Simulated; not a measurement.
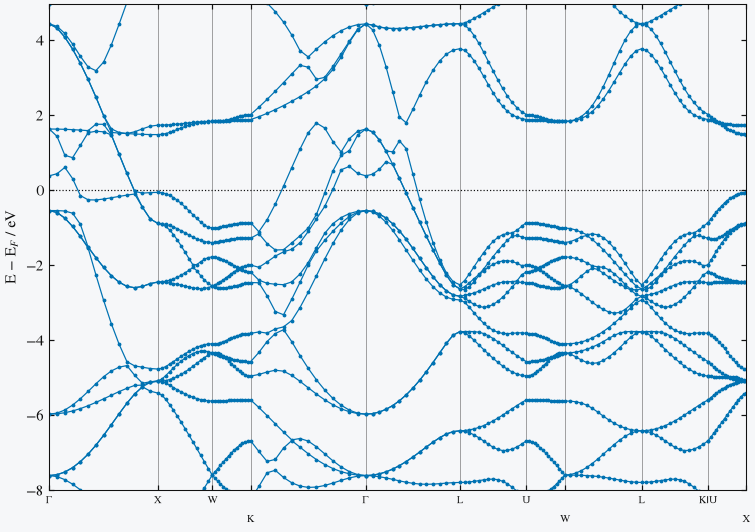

Band structure. Energies are counted from the Fermi level.

**Which Bravais lattice do the labels of the path belong to?**

A face-centred cubic lattice: the path Γ–X–W–K–Γ–L–U–W–L–K|U–X runs through the special points of its Brillouin zone.

This input was run:

```yaml
crystal:
  lattice:
    - [0.0, 2.7675, 2.7675]
    - [2.7675, 0.0, 2.7675]
    - [2.7675, 2.7675, 0.0]
  atoms:
    - { symbol: Ir, position: [0.75, 0.75, 0.75] }
    - { symbol: Ir, position: [0.25, 0.25, 0.25] }
    - { symbol: P, position: [0.0, 0.0, 0.0] }
hamiltonian:
  xc: pbesol
  pseudopotentials: { kind: paw }
kpoints:
  mp_grid: { grid: [8, 8, 8] }
  band_path:
    path:
      - [[0.0, 0.0, 0.0], [0.5, 0.0, 0.5], [0.5, 0.25, 0.75], [0.375, 0.375, 0.75], [0.0, 0.0, 0.0], [0.5, 0.5, 0.5], [0.625, 0.25, 0.625], [0.5, 0.25, 0.75], [0.5, 0.5, 0.5], [0.375, 0.375, 0.75]]
      - [[0.625, 0.25, 0.625], [0.5, 0.0, 0.5]]
    npoints: 14
scf:
  occupations: { method: fermi_dirac, width: 0.05 }
  n_extra_bands: 7
output:
  forces: true
  stress: true
  eigenvalues: true
  fatbands: true
  write_density: true
  write_potential: true
  elf: true
  volumetric_format: npy
```

System: antifluorite-type Ir₂P, space group Fm-3m, 3 atoms in the primitive cell.

Computed with an electronic-structure code: PBEsol, built-in PAW, no spin polarisation, no spin-orbit coupling, 8×8×8 k mesh, 420 eV cutoff, Fermi-Dirac smearing of 0.05 eV.

**Is there a gap at the Fermi level?**

A metal: bands cross the Fermi level along this path.

**Which levels at K lie nearest to the Fermi level?**

At K the nearest levels lie 0.88 eV below and 1.87 eV above the Fermi level.

Spin-orbit coupling is left out, which matters for Ir. The PAW data sets were made with another functional. Bands are joined in order of energy, so crossings between the computed points show as kinks or gaps.

Cost: the PBEsol band structure behind this (3 atoms in its input) needed 3.9 s of wall time on 2 threads of Arm Neoverse V2, with a peak memory of 0.34 GiB. The command was `dft run input.yaml --threads 2 --pin off --max-ram 5632MiB --backend cpu --events-out ev --progress --plain --runs-dir out`. The host was shared, and the program was a development build.
